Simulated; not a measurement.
# CHCl2F (dichlorofluoromethane): a chain of runs

Wanted: energy and forces (PBE/splines), then energy and gradient (PBE/cc-pVDZ), then energy and gradient (PBE/cc-pVTZ), then energy and gradient (PBE/pcseg-2), then energy and forces (PBE/6-31G*) of CHCl2F (dichlorofluoromethane). 

The results are computed with an electronic-structure code.

**What was measured.**

From NIST CCCBDB, for the gas: dipole moment 1.29 D.

The runs below are set against these values where they give the same quantity.

### Step 1. The structure to begin with

The species is CHCl2F (5 atoms), meant as a singlet with charge 0. As SMILES, `FC(Cl)Cl`. The coordinates come from a PBE0-D4/def2-TZVP relaxation.

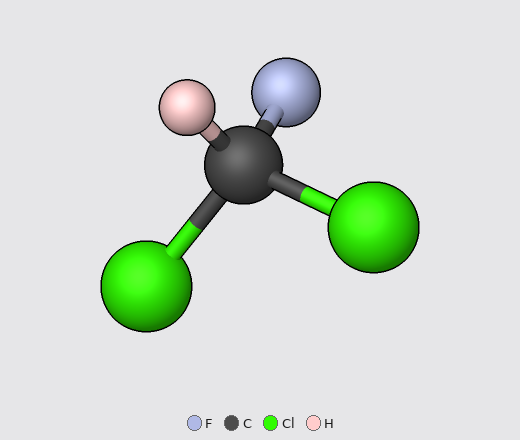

Viewed from a chosen angle; fluorine light blue, carbon dark grey, chlorine green, hydrogen pink.

### Step 2. Energy and forces at PBE/splines (run 1)

Contents of run.yaml:

```yaml
crystal:
  periodic: [false, false, false]
  atoms:
    - symbol: F
      position_ang: [-0.590600, 0.132500, 1.230400]
    - symbol: C
      position_ang: [0.006400, 0.099400, 0.030700]
    - symbol: Cl
      position_ang: [1.459900, -0.886800, 0.126900]
    - symbol: Cl
      position_ang: [-1.120400, -0.525200, -1.167100]
    - symbol: H
      position_ang: [0.294600, 1.106400, -0.262500]
basis:
  splines: {}
hamiltonian:
  xc: {name: PBE}
accuracy: medium
output: {forces: true}
```

Command:

```
$ dft run run.yaml --threads 1 --pin off --max-ram 2610MiB --events-out events.jsonl --progress --plain --runs-dir runs
```

Standard output:

```text
Error: memory limit exceeded: the `solve on splines` phase needs 2.32 GiB against a 2.32 GiB budget; largest carriers: lattices 1.62 GiB, atoms' tables 0.61 GiB, stability analysis 0.07 GiB, threads' scratch 0.02 GiB; a lower accuracy has fewer points, and so has a vacuum nearer to its least
raise --max-ram-frac (at most 1; over 0.88 where none was typed) and, where it was typed, --max-ram, as far as the host has headroom, free memory on the host or within its container's limit, run where the host or its container's limit has more memory, or run on fewer --threads, or lower what the refusal names above (a resume cannot: its deck is fixed)
```

It took 0.04 s on 1 thread of Arm Neoverse V1, shared host.

The program refused the input.

### Step 3. Energy and forces at PBE/cc-pVDZ (run 2)

Contents of job.yaml:

```yaml
basis:
  gaussian:
    orbitals: cc-pVDZ
crystal:
  periodic: [false, false, false]
  atoms:
    - {symbol: F, position_ang: [-0.590600, 0.132500, 1.230400]}
    - {symbol: C, position_ang: [0.006400, 0.099400, 0.030700]}
    - {symbol: Cl, position_ang: [1.459900, -0.886800, 0.126900]}
    - {symbol: Cl, position_ang: [-1.120400, -0.525200, -1.167100]}
    - {symbol: H, position_ang: [0.294600, 1.106400, -0.262500]}
total_charge: 0
hamiltonian:
  xc: pbe
output:
  forces: true
  orbitals: {seedname: orbitals}
```

Command:

```
$ dft run job.yaml --threads 1 --pin off --max-ram 2610MiB --events-out events.jsonl --progress --plain --runs-dir runs
```

Standard output, cut to the lines that bear on the results:

```text
Warning: RAYON_NUM_THREADS=1 ignored (pool sized by the plan → 1); use --threads N
Functional definition: PBE
  name "PBE"
[...]
902 factors; their error is unknown
[...]
mean field -28801.43320306 eV, -1058.4331478998 hartree, gradient 3.7e-5 eV, S^2 0.000000; 0 other end points of the search recorded, 0 dependent functions left out
[...]
reference -28801.43322531 eV, -1058.4331487174 hartree; 25, 25 occupied and 44, 44 virtual orbitals, 902 factors
Total energy: -28801.43322531 eV, -1058.4331487174 hartree
Atom 0 at    -0.590600     0.132500     1.230400 Å, force    -0.376695     0.044469     0.763482 eV/Å
Atom 1 at     0.006400     0.099400     0.030700 Å, force    -0.010239     0.078335     0.042413 eV/Å
Atom 2 at     1.459900    -0.886800     0.126900 Å, force     0.746265    -0.439974     0.034369 eV/Å
Atom 3 at    -1.120400    -0.525200    -1.167100 Å, force    -0.551875    -0.257808    -0.616579 eV/Å
Atom 4 at     0.294600     1.106400    -0.262500 Å, force     0.192544     0.574979    -0.223684 eV/Å
Dipole moment:     0.064012     0.231764    -0.062877 e Å
```

Run time: 1.6 s. Hardware: 1 thread of Arm Neoverse V1, shared host; peak memory 0.1 GiB.

### Step 4. Energy and gradient at PBE/cc-pVTZ (run 3)

Contents of molecule.yaml:

```yaml
basis:
  gaussian: {orbitals: cc-pVTZ}
crystal:
  periodic: [false, false, false]
  atoms:
    - {symbol: F, position_ang: [-0.590600, 0.132500, 1.230400]}
    - {symbol: C, position_ang: [0.006400, 0.099400, 0.030700]}
    - {symbol: Cl, position_ang: [1.459900, -0.886800, 0.126900]}
    - {symbol: Cl, position_ang: [-1.120400, -0.525200, -1.167100]}
    - {symbol: H, position_ang: [0.294600, 1.106400, -0.262500]}
hamiltonian: {xc: {name: PBE}}
output: {forces: true, orbitals: {seedname: orbitals}}
```

Command:

```
$ dft run molecule.yaml --threads 1 --pin off --max-ram 2610MiB --events-out events.jsonl --progress --plain --runs-dir runs
```

Standard output, cut to the lines that bear on the results:

```text
Warning: RAYON_NUM_THREADS=1 ignored (pool sized by the plan → 1); use --threads N
[... 2 set-up lines as earlier in the session ...]
[...]
916 factors; their error is unknown
[...]
mean field -28803.72875291 eV, -1058.5175078009 hartree, gradient 1.8e-5 eV, S^2 0.000000; 0 other end points of the search recorded, 0 dependent functions left out
[...]
reference -28803.72878146 eV, -1058.5175088500 hartree; 25, 25 occupied and 117, 117 virtual orbitals, 916 factors
Total energy: -28803.72878146 eV, -1058.5175088500 hartree
Atom 0 at    -0.590600     0.132500     1.230400 Å, force    -0.323826     0.042827     0.657603 eV/Å
Atom 1 at     0.006400     0.099400     0.030700 Å, force     0.106178     0.263379    -0.137982 eV/Å
Atom 2 at     1.459900    -0.886800     0.126900 Å, force     0.543672    -0.327854     0.022610 eV/Å
Atom 3 at    -1.120400    -0.525200    -1.167100 Å, force    -0.401710    -0.195125    -0.451434 eV/Å
Atom 4 at     0.294600     1.106400    -0.262500 Å, force     0.075687     0.216773    -0.090796 eV/Å
Dipole moment:     0.068086     0.223295    -0.073365 e Å
```

Wall time 3.3 s (1 thread of Arm Neoverse V1, shared host); peak memory 0.15 GiB.

### Step 5. Energy and gradient at PBE/pcseg-2 (run 6)

Contents of job.yaml:

```yaml
crystal:
  periodic: [false, false, false]
  atoms:
    - symbol: F
      position_ang: [-0.590600, 0.132500, 1.230400]
    - symbol: C
      position_ang: [0.006400, 0.099400, 0.030700]
    - symbol: Cl
      position_ang: [1.459900, -0.886800, 0.126900]
    - symbol: Cl
      position_ang: [-1.120400, -0.525200, -1.167100]
    - symbol: H
      position_ang: [0.294600, 1.106400, -0.262500]
basis:
  gaussian:
    orbitals: pcseg-2
hamiltonian:
  xc: {name: PBE}
output: {forces: true, orbitals: {seedname: orbitals}}
magnetization:
  spin_polarized: false
```

Command:

```
$ dft run job.yaml --threads 1 --pin off --max-ram 2610MiB --events-out events.jsonl --progress --plain --runs-dir runs
```

Standard output, cut to the lines that bear on the results:

```text
Warning: RAYON_NUM_THREADS=1 ignored (pool sized by the plan → 1); use --threads N
[... 2 set-up lines as earlier in the session ...]
[...]
907 factors; their error is unknown
[...]
mean field -28804.14693542 eV, -1058.5328757248 hartree, gradient 2.5e-5 eV, S^2 0.000000; 0 other end points of the search recorded, 0 dependent functions left out
[...]
reference -28804.14696540 eV, -1058.5328768263 hartree; 25, 25 occupied and 117, 117 virtual orbitals, 907 factors
Total energy: -28804.14696540 eV, -1058.5328768263 hartree
Atom 0 at    -0.590600     0.132500     1.230400 Å, force    -0.360929     0.058657     0.736011 eV/Å
Atom 1 at     0.006400     0.099400     0.030700 Å, force     0.163375     0.160511    -0.280781 eV/Å
Atom 2 at     1.459900    -0.886800     0.126900 Å, force     0.492214    -0.286381     0.026146 eV/Å
Atom 3 at    -1.120400    -0.525200    -1.167100 Å, force    -0.365851    -0.165890    -0.404111 eV/Å
Atom 4 at     0.294600     1.106400    -0.262500 Å, force     0.071191     0.233103    -0.077265 eV/Å
Dipole moment:     0.078253     0.226394    -0.092775 e Å
```

Run time: 3.3 s. Hardware: 1 thread of Arm Neoverse V1, shared host; peak memory 0.14 GiB.

### Step 6. Energy and gradient at PBE/6-31G(d) (Cartesian functions) (run 8)

Edit molecule.yaml of step 4 so:

```diff
@@ -1,3 +1,4 @@
 basis:
-  gaussian: {orbitals: cc-pVTZ}
+  gaussian:
+    orbitals: "6-31G*"
 crystal:
@@ -10,3 +11,4 @@
     - {symbol: H, position_ang: [0.294600, 1.106400, -0.262500]}
-hamiltonian: {xc: {name: PBE}}
+hamiltonian:
+  xc: pbe
 output: {forces: true, orbitals: {seedname: orbitals}}
```

Command:

```
$ dft run molecule.yaml --threads 1 --pin off --max-ram 2610MiB --events-out events.jsonl --progress --plain --runs-dir runs
```

Standard output, cut to the lines that bear on the results:

```text
Warning: RAYON_NUM_THREADS=1 ignored (pool sized by the plan → 1); use --threads N
[... 2 set-up lines as earlier in the session ...]
[...]
789 factors; their error is unknown
[...]
mean field -28799.96880523 eV, -1058.3793322723 hartree, gradient 6.3e-5 eV, S^2 0.000000; 0 other end points of the search recorded, 0 dependent functions left out
[...]
reference -28799.96882498 eV, -1058.3793329979 hartree; 25, 25 occupied and 45, 45 virtual orbitals, 789 factors
Total energy: -28799.96882498 eV, -1058.3793329979 hartree
Atom 0 at    -0.590600     0.132500     1.230400 Å, force    -0.329846     0.020226     0.663284 eV/Å
Atom 1 at     0.006400     0.099400     0.030700 Å, force     0.032701     0.297419     0.018063 eV/Å
Atom 2 at     1.459900    -0.886800     0.126900 Å, force     0.744244    -0.435942     0.066428 eV/Å
Atom 3 at    -1.120400    -0.525200    -1.167100 Å, force    -0.575117    -0.250788    -0.595164 eV/Å
Atom 4 at     0.294600     1.106400    -0.262500 Å, force     0.128018     0.369085    -0.152610 eV/Å
Dipole moment:     0.061651     0.256117    -0.051364 e Å
```

Wall time 1.6 s (1 thread of Arm Neoverse V1, shared host).

### Step 7. What came out

| quantity | value |
| --- | --- |
| run 2, PBE/cc-pVDZ: total energy | -1058.43315 Eh |
| run 2, PBE/cc-pVDZ: dipole moment | 1.19 D |
| run 2, PBE/cc-pVDZ: HOMO energy | -7.50 eV |
| run 2, PBE/cc-pVDZ: LUMO energy | -1.04 eV |
| run 2, PBE/cc-pVDZ: HOMO–LUMO gap | 6.46 eV |
| run 2, PBE/cc-pVDZ: largest force on an atom | 0.867 eV/Å |
| run 3, PBE/cc-pVTZ: total energy | -1058.51751 Eh |
| run 3, PBE/cc-pVTZ: dipole moment | 1.18 D |
| run 3, PBE/cc-pVTZ: HOMO energy | -7.66 eV |
| run 3, PBE/cc-pVTZ: LUMO energy | -1.33 eV |
| run 3, PBE/cc-pVTZ: HOMO–LUMO gap | 6.33 eV |
| run 3, PBE/cc-pVTZ: largest force on an atom | 0.734 eV/Å |
| run 6, PBE/pcseg-2: total energy | -1058.53288 Eh |
| run 6, PBE/pcseg-2: dipole moment | 1.23 D |
| run 6, PBE/pcseg-2: HOMO energy | -7.75 eV |
| run 6, PBE/pcseg-2: LUMO energy | -1.46 eV |
| run 6, PBE/pcseg-2: HOMO–LUMO gap | 6.30 eV |
| run 6, PBE/pcseg-2: largest force on an atom | 0.822 eV/Å |
| run 8, PBE/6-31G*: total energy | -1058.37933 Eh |
| run 8, PBE/6-31G*: dipole moment | 1.29 D |
| run 8, PBE/6-31G*: HOMO energy | -7.56 eV |
| run 8, PBE/6-31G*: LUMO energy | -1.24 eV |
| run 8, PBE/6-31G*: HOMO–LUMO gap | 6.31 eV |
| run 8, PBE/6-31G*: largest force on an atom | 0.865 eV/Å |
| run 1, PBE/splines | no result (refused) |

**Reading.** The largest force (run 2, PBE/cc-pVDZ) is 0.87 eV/Å: the shape isn't a stationary point for this species at this level. The largest force (run 8, PBE/6-31G*) is 0.87 eV/Å: the shape isn't a stationary point for this species at this level. The largest force (run 6, PBE/pcseg-2) is 0.82 eV/Å: the shape isn't a stationary point for this species at this level. The largest force (run 3, PBE/cc-pVTZ) is 0.73 eV/Å: the shape isn't a stationary point for this species at this level. Mulliken charges (run 3, PBE/cc-pVTZ) run from -0.11 on F1 to +0.16 on C2. At PBE/pcseg-2: Experiment gives 1.29 D for the dipole moment (NIST CCCBDB), so the computed value is 0.06 D (4 %) too low. 1 of the 5 runs did not end normally.
